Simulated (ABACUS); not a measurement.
Run report: C, single-point calculation at one volume of an equation of state (part 1 of 2)

The run: single-point calculation at one volume of an equation of state of C (Fd-3m, 2 atoms in the cell). Method and program: Kohn-Sham DFT of a periodic cell, TM, SG15 ONCV 1.2 PBE, no spin polarisation (ABACUS 3.10.1).

The structure derives from an entry of the Crystallography Open Database. It belongs to a series of runs on one base structure; here: volume scaled by 1.06.

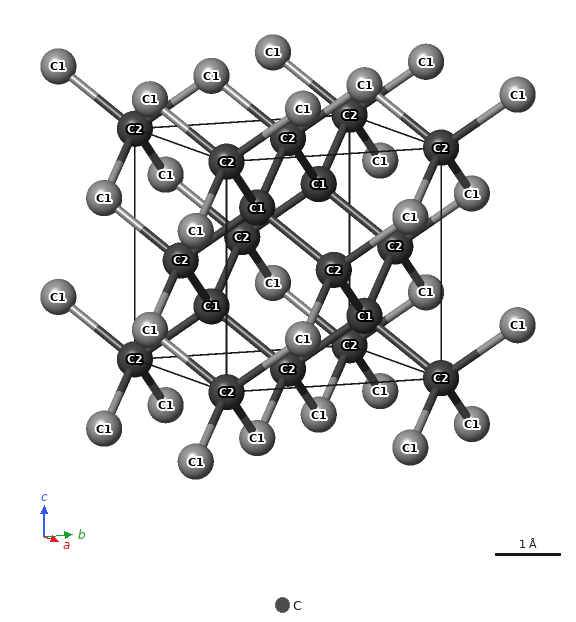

*The structure as given in the input (ball-and-stick view of the cell 4 times as large as that of the calculation, set on its symmetry axes, seen slightly off an axis; neighbours outside the cell are drawn fainter; atoms are numbered from 1 in the order of the input).*

## The input
```python
"""ABACUS run from a structure file: ASE reads it, the script writes STRU, KPT and INPUT."""
import re
import subprocess
import spglib
from ase import Atoms
from ase.io import read
from ase.units import Bohr

atoms = read("C.cif")
cell, frac, numbers = spglib.standardize_cell((atoms.cell[:], atoms.get_scaled_positions(), atoms.numbers), to_primitive=True, symprec=1e-4)
atoms = Atoms(numbers=numbers, cell=cell, scaled_positions=frac, pbc=True)  # the primitive cell
atoms = atoms[(-atoms.numbers).argsort(kind="stable")]  # ABACUS lists atoms element by element
pseudo = {'C': 'C_ONCV_PBE-1.2.upf'}
orbital = {}
magmoms = None
kmesh = [8, 8, 8]
params = {
    'suffix': 'C',
    'calculation': 'scf',
    'basis_type': 'pw',
    'pseudo_dir': './',
    'symmetry': 1,
    'dft_functional': 'MGGA_X_TM+MGGA_C_TM',
    'ecutwfc': 95,
    'pseudo_rcut': 10,
    'nspin': 1,
    'nbands': 8,
    'ks_solver': 'dav',
    'smearing_method': 'fd',
    'smearing_sigma': 0.00367493,
    'scf_thr': 1e-08,
    'scf_nmax': 100,
    'mixing_type': 'broyden',
    'mixing_beta': 0.7,
    'cal_force': 1,
    'cal_stress': 1,
    'mixing_tau': 1,
    'kpar': 4,
}

symbols = atoms.get_chemical_symbols()
elements = list(dict.fromkeys(symbols))
lines = ["ATOMIC_SPECIES"] + [f"{e} {atoms.get_masses()[symbols.index(e)]:.4f} {pseudo[e]}" for e in elements]
if orbital:
    lines += ["", "NUMERICAL_ORBITAL"] + [orbital[e] for e in elements]
lines += ["", "LATTICE_CONSTANT", f"{1 / Bohr:.10f}", "", "LATTICE_VECTORS"]
lines += [" ".join(f"{x:.10f}" for x in v) for v in atoms.cell]
lines += ["", "ATOMIC_POSITIONS", "Direct"]
for e in elements:
    lines += ["", e, "0.0", str(symbols.count(e))]
    for i, p in enumerate(atoms.get_scaled_positions(wrap=False)):
        if symbols[i] == e:
            mag = "" if magmoms is None else " mag " + " ".join(str(x) for x in (magmoms[i] if isinstance(magmoms[i], list) else [magmoms[i]]))
            lines.append(" ".join(f"{x:.10f}" for x in p) + " 1 1 1" + mag)
open("STRU", "w").write("\n".join(lines) + "\n")
open("KPT", "w").write("K_POINTS\n0\nGamma\n%d %d %d 0 0 0\n" % tuple(kmesh))
open("INPUT", "w").write("INPUT_PARAMETERS\n" + "".join(f"{k:<20s}{v}\n" for k, v in params.items()))

done = subprocess.run(['mpirun', '-np', '4', 'abacus'])
if done.returncode:
    raise SystemExit(done.returncode)
log = open("OUT.C/running_scf.log").read()
print("final energy (eV):", re.findall(r"FINAL_ETOT_IS (\S+)", log))
```

## File C.cif
```
data_C
_cell_length_a 3.63669384
_cell_length_b 3.63669384
_cell_length_c 3.63669384
_cell_angle_alpha 90.00000000
_cell_angle_beta 90.00000000
_cell_angle_gamma 90.00000000
_space_group_name_H-M_alt 'Fd-3m'
_space_group_name_Hall 'F 4d 2 3 -1d'
_space_group_IT_number 227
loop_
_space_group_symop_operation_xyz
'x,y,z'
'-y+1/4,x+1/4,z+1/4'
'-x,-y+1/2,z+1/2'
'y+3/4,-x+1/4,z+3/4'
'x,-y,-z'
'-y+1/4,-x+3/4,-z+3/4'
'-x,y+1/2,-z+1/2'
'y+3/4,x+3/4,-z+1/4'
'z,x,y'
'z+1/4,-y+1/4,x+1/4'
'z+1/2,-x,-y+1/2'
'z+3/4,y+3/4,-x+1/4'
'-z,x,-y'
'-z+3/4,-y+1/4,-x+3/4'
'-z+1/2,-x,y+1/2'
'-z+1/4,y+3/4,x+3/4'
'y,z,x'
'x+1/4,z+1/4,-y+1/4'
'-y+1/2,z+1/2,-x'
'-x+1/4,z+3/4,y+3/4'
'-y,-z,x'
'-x+3/4,-z+3/4,-y+1/4'
'y+1/2,-z+1/2,-x'
'x+3/4,-z+1/4,y+3/4'
'-x+1/4,-y+1/4,-z+1/4'
'y,-x,-z'
'x+1/4,y+3/4,-z+3/4'
'-y+1/2,x,-z+1/2'
'-x+1/4,y+1/4,z+1/4'
'y,x+1/2,z+1/2'
'x+1/4,-y+3/4,z+3/4'
'-y+1/2,-x+1/2,z'
'-z+1/4,-x+1/4,-y+1/4'
'-z,y,-x'
'-z+3/4,x+1/4,y+3/4'
'-z+1/2,-y+1/2,x'
'z+1/4,-x+1/4,y+1/4'
'z+1/2,y,x+1/2'
'z+3/4,x+1/4,-y+3/4'
'z,-y+1/2,-x+1/2'
'-y+1/4,-z+1/4,-x+1/4'
'-x,-z,y'
'y+3/4,-z+3/4,x+1/4'
'x,-z+1/2,-y+1/2'
'y+1/4,z+1/4,-x+1/4'
'x+1/2,z+1/2,y'
'-y+3/4,z+3/4,x+1/4'
'-x+1/2,z,-y+1/2'
'x,y+1/2,z+1/2'
'-y+1/4,x+3/4,z+3/4'
'-x,-y,z'
'y+3/4,-x+3/4,z+1/4'
'x,-y+1/2,-z+1/2'
'-y+1/4,-x+1/4,-z+1/4'
'-x,y,-z'
'y+3/4,x+1/4,-z+3/4'
'z,x+1/2,y+1/2'
'z+1/4,-y+3/4,x+3/4'
'z+1/2,-x+1/2,-y'
'z+3/4,y+1/4,-x+3/4'
'-z,x+1/2,-y+1/2'
'-z+3/4,-y+3/4,-x+1/4'
'-z+1/2,-x+1/2,y'
'-z+1/4,y+1/4,x+1/4'
'y,z+1/2,x+1/2'
'x+1/4,z+3/4,-y+3/4'
'-y+1/2,z,-x+1/2'
'-x+1/4,z+1/4,y+1/4'
'-y,-z+1/2,x+1/2'
'-x+3/4,-z+1/4,-y+3/4'
'y+1/2,-z,-x+1/2'
'x+3/4,-z+3/4,y+1/4'
'-x+1/4,-y+3/4,-z+3/4'
'y,-x+1/2,-z+1/2'
'x+1/4,y+1/4,-z+1/4'
'-y+1/2,x+1/2,-z'
'-x+1/4,y+3/4,z+3/4'
'y,x,z'
'x+1/4,-y+1/4,z+1/4'
'-y+1/2,-x,z+1/2'
'-z+1/4,-x+3/4,-y+3/4'
'-z,y+1/2,-x+1/2'
'-z+3/4,x+3/4,y+1/4'
'-z+1/2,-y,x+1/2'
'z+1/4,-x+3/4,y+3/4'
'z+1/2,y+1/2,x'
'z+3/4,x+3/4,-y+1/4'
'z,-y,-x'
'-y+1/4,-z+3/4,-x+3/4'
'-x,-z+1/2,y+1/2'
'y+3/4,-z+1/4,x+3/4'
'x,-z,-y'
'y+1/4,z+3/4,-x+3/4'
'x+1/2,z,y+1/2'
'-y+3/4,z+1/4,x+3/4'
'-x+1/2,z+1/2,-y'
'x+1/2,y,z+1/2'
'-y+3/4,x+1/4,z+3/4'
'-x+1/2,-y+1/2,z'
'y+1/4,-x+1/4,z+1/4'
'x+1/2,-y,-z+1/2'
'-y+3/4,-x+3/4,-z+1/4'
'-x+1/2,y+1/2,-z'
'y+1/4,x+3/4,-z+3/4'
'z+1/2,x,y+1/2'
'z+3/4,-y+1/4,x+3/4'
'z,-x,-y'
'z+1/4,y+3/4,-x+3/4'
'-z+1/2,x,-y+1/2'
'-z+1/4,-y+1/4,-x+1/4'
'-z,-x,y'
'-z+3/4,y+3/4,x+1/4'
'y+1/2,z,x+1/2'
'x+3/4,z+1/4,-y+3/4'
'-y,z+1/2,-x+1/2'
'-x+3/4,z+3/4,y+1/4'
'-y+1/2,-z,x+1/2'
'-x+1/4,-z+3/4,-y+3/4'
'y,-z+1/2,-x+1/2'
'x+1/4,-z+1/4,y+1/4'
'-x+3/4,-y+1/4,-z+3/4'
'y+1/2,-x,-z+1/2'
'x+3/4,y+3/4,-z+1/4'
'-y,x,-z'
'-x+3/4,y+1/4,z+3/4'
'y+1/2,x+1/2,z'
'x+3/4,-y+3/4,z+1/4'
'-y,-x+1/2,z+1/2'
'-z+3/4,-x+1/4,-y+3/4'
'-z+1/2,y,-x+1/2'
'-z+1/4,x+1/4,y+1/4'
'-z,-y+1/2,x+1/2'
'z+3/4,-x+1/4,y+3/4'
'z,y,x'
'z+1/4,x+1/4,-y+1/4'
'z+1/2,-y+1/2,-x'
'-y+3/4,-z+1/4,-x+3/4'
'-x+1/2,-z,y+1/2'
'y+1/4,-z+3/4,x+3/4'
'x+1/2,-z+1/2,-y'
'y+3/4,z+1/4,-x+3/4'
'x,z+1/2,y+1/2'
'-y+1/4,z+3/4,x+3/4'
'-x,z,-y'
'x+1/2,y+1/2,z'
'-y+3/4,x+3/4,z+1/4'
'-x+1/2,-y,z+1/2'
'y+1/4,-x+3/4,z+3/4'
'x+1/2,-y+1/2,-z'
'-y+3/4,-x+1/4,-z+3/4'
'-x+1/2,y,-z+1/2'
'y+1/4,x+1/4,-z+1/4'
'z+1/2,x+1/2,y'
'z+3/4,-y+3/4,x+1/4'
'z,-x+1/2,-y+1/2'
'z+1/4,y+1/4,-x+1/4'
'-z+1/2,x+1/2,-y'
'-z+1/4,-y+3/4,-x+3/4'
'-z,-x+1/2,y+1/2'
'-z+3/4,y+1/4,x+3/4'
'y+1/2,z+1/2,x'
'x+3/4,z+3/4,-y+1/4'
'-y,z,-x'
'-x+3/4,z+1/4,y+3/4'
'-y+1/2,-z+1/2,x'
'-x+1/4,-z+1/4,-y+1/4'
'y,-z,-x'
'x+1/4,-z+3/4,y+3/4'
'-x+3/4,-y+3/4,-z+1/4'
'y+1/2,-x+1/2,-z'
'x+3/4,y+1/4,-z+3/4'
'-y,x+1/2,-z+1/2'
'-x+3/4,y+3/4,z+1/4'
'y+1/2,x,z+1/2'
'x+3/4,-y+1/4,z+3/4'
'-y,-x,z'
'-z+3/4,-x+3/4,-y+1/4'
'-z+1/2,y+1/2,-x'
'-z+1/4,x+3/4,y+3/4'
'-z,-y,x'
'z+3/4,-x+3/4,y+1/4'
'z,y+1/2,x+1/2'
'z+1/4,x+3/4,-y+3/4'
'z+1/2,-y,-x+1/2'
'-y+3/4,-z+3/4,-x+1/4'
'-x+1/2,-z+1/2,y'
'y+1/4,-z+1/4,x+1/4'
'x+1/2,-z,-y+1/2'
'y+3/4,z+3/4,-x+1/4'
'x,z,y'
'-y+1/4,z+1/4,x+1/4'
'-x,z+1/2,-y+1/2'
loop_
_atom_site_label
_atom_site_type_symbol
_atom_site_symmetry_multiplicity
_atom_site_Wyckoff_symbol
_atom_site_fract_x
_atom_site_fract_y
_atom_site_fract_z
_atom_site_occupancy
C1 C 8 a 0.2500000000 0.2500000000 0.2500000000 1
```

## File INPUT
```
INPUT_PARAMETERS
suffix              C
calculation         scf
basis_type          pw
pseudo_dir          ./
symmetry            1
dft_functional      MGGA_X_TM+MGGA_C_TM
ecutwfc             95
pseudo_rcut         10
nspin               1
nbands              8
ks_solver           dav
smearing_method     fd
smearing_sigma      0.00367493
scf_thr             1e-08
scf_nmax            100
mixing_type         broyden
mixing_beta         0.7
cal_force           1
cal_stress          1
mixing_tau          1
kpar                4
```

## File STRU
```
ATOMIC_SPECIES
C 12.0110 C_ONCV_PBE-1.2.upf

LATTICE_CONSTANT
1.8897261258

LATTICE_VECTORS
0.0000000000 1.8183469200 1.8183469200
1.8183469200 0.0000000000 1.8183469200
1.8183469200 1.8183469200 0.0000000000

ATOMIC_POSITIONS
Direct

C
0.0
2
0.2500000000 0.2500000000 0.2500000000 1 1 1
0.0000000000 0.0000000000 -0.0000000000 1 1 1
```

## File KPT
```
K_POINTS
0
Gamma
8 8 8 0 0 0
```

Hardware: 4 threads of Intel Xeon (Granite Rapids), 16 GiB of memory available, shared host.

Command:
```bash
OMP_NUM_THREADS=1 python run_abacus.py > log
```

## What the program printed
```
ABACUS v3.10.1

               Atomic-orbital Based Ab-initio Computation at UStc

 ------------------------------------------------------------------------------------

 READING GENERAL INFORMATION
                           global_out_dir = OUT.C/
                           global_in_card = INPUT
                               pseudo_dir = ./
                              orbital_dir =
                                    DSIZE = 4
                                    GSIZE = 1

 READING UNITCELL INFORMATION
                                    ntype = 1
                  lattice constant (Bohr) = 1.88973
              lattice constant (Angstrom) = 1

 READING ATOM TYPE 1
                               atom label = C
                      L=0, number of zeta = 1
                      L=1, number of zeta = 1
                      L=2, number of zeta = 1
             number of atom for this type = 2

                        TOTAL ATOM NUMBER = 2
DIRECT COORDINATES
    atom                   x                   y                   z     mag                  vx                  vy                  vz
taud_C1            0.2500000000        0.2500000000        0.2500000000  0.0000        0.0000000000        0.0000000000        0.0000000000
taud_C2            0.0000000000        0.0000000000        0.0000000000  0.0000        0.0000000000        0.0000000000        0.0000000000

                          Volume (Bohr^3) = 81.1441
                             Volume (A^3) = 12.0243

 Lattice vectors: (Cartesian coordinate: in unit of a_0)
                   +0            +1.81835            +1.81835
             +1.81835                  +0            +1.81835
             +1.81835            +1.81835                  +0
 Reciprocal vectors: (Cartesian coordinate: in unit of 2 pi/a_0)
            -0.274975           +0.274975           +0.274975
            +0.274975           -0.274975           +0.274975
            +0.274975           +0.274975           -0.274975
 The esolver type has been set to : ksdft_pw

                PAO radial cut off (Bohr) = 10

 Read in pseudopotential file is C_ONCV_PBE-1.2.upf
                     pseudopotential type = NC
          exchange-correlation functional = PBE
                 nonlocal core correction = 0
                        valence electrons = 4
                                     lmax = 1
                           number of zeta = 0
                     number of projectors = 4
                           L of projector = 0
                           L of projector = 0
                           L of projector = 1
                           L of projector = 1
 XC functional updated to : MGGA_X_TM+MGGA_C_TM
          exchange-correlation functional = MGGA_X_TM+MGGA_C_TM
     initial pseudo atomic orbital number = 0

 SETUP THE ELECTRONS NUMBER
             electron number of element C = 4
       total electron number of element C = 8
            AUTOSET number of electrons:  = 8
                           occupied bands = 4
                                   NBANDS = 8
                                   NLOCAL = 18

 SETUP THE PLANE WAVE BASIS
 energy cutoff for charge/potential (unit:Ry) = 380
            fft grid for charge/potential = [ 32, 32, 32 ]
                        fft grid division = [ 1, 1, 1 ]
        big fft grid for charge/potential = [ 32, 32, 32 ]
                                     nbxx = 32768
                                     nrxx = 32768

 SETUP PLANE WAVES FOR CHARGE/POTENTIAL
                    number of plane waves = 10081
                         number of sticks = 613

 PARALLEL PW FOR CHARGE/POTENTIAL
     PROC   COLUMNS(POT)             PW
        1            613          10081
 --------------- sum -------------------
        1            613          10081
                            number of |g| = 153
                                  max |g| = 34.1763
                                  min |g| = 0

----------- Double Check Mixing Parameters Begin ------------
mixing_type: broyden
mixing_beta: 0.7
mixing_gg0: 1
mixing_gg0_min: 0.1
mixing_ndim: 8
----------- Double Check Mixing Parameters End ------------

 LATTICE VECTORS: (CARTESIAN COORDINATE: IN UNIT OF A0)
                   +0            +1.81835            +1.81835
             +1.81835                  +0            +1.81835
             +1.81835            +1.81835                  +0
                       right hand lattice = 1
                                   NORM_A = 2.57153
                                   NORM_B = 2.57153
                                   NORM_C = 2.57153
                           ALPHA (DEGREE) = 60
                           BETA  (DEGREE) = 60
                           GAMMA (DEGREE) = 60

 The lattice vectors have been changed (STRU_SIMPLE.cif)
```
